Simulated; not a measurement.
# Spectral function of monolayer Tl₂S

A single sheet of Tl₂S, cut from the crystal (space group P3), with relaxed atoms (a = 6.741 Å in the plane). On the left, the states along lines of the zone; on the right, cuts at fixed wave vector, each scaled to its own maximum. Calculated with the PBEsol functional (a plane-wave cutoff of 420 eV and 6 × 6 × 1 k-points). Zero is the highest filled state on the path.

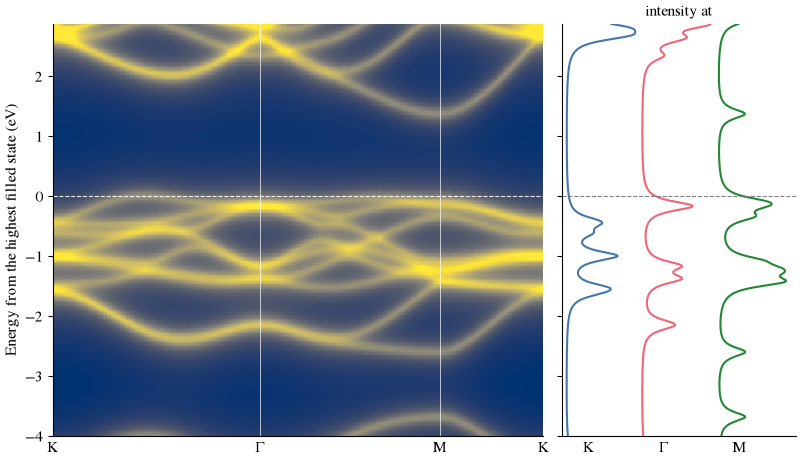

The highest filled state on the path lies between K and Γ, about 45 % of the way from K, the lowest empty one at M: an indirect gap of 1.37 eV, with 1.46 eV for the smallest vertical step, at M. The two differ so little that spin–orbit coupling, another lattice constant or another functional could make the gap direct. Read downwards, the filled peaks at K begin at −0.45, −0.59, −1.00 and −1.56 eV.

For this picture levels are drawn 200 meV wide (full width at half height), and joined by number between the computed points, so a crossing can look like a narrow gap; bright means much weight. Intensities here are pure spectral weight; light polarisation and matrix elements would change them. Photoemission itself sees only the part below zero. Whether Tl₂S takes this crystal structure at room conditions isn't tested here. Gaps from this functional are too small as a rule. Spin–orbit coupling is left out; a second run with it takes the gap on the mesh from 1.38 to 1.23 eV.

Measured cost: 67 s on 4 threads of Arm Neoverse V2, shared host (SCF, states at listed k-points, fields at the nuclei and DOS, PBEsol, Tl2S, 9 atoms, k-mesh 6×6×1, cutoff 420 eV).
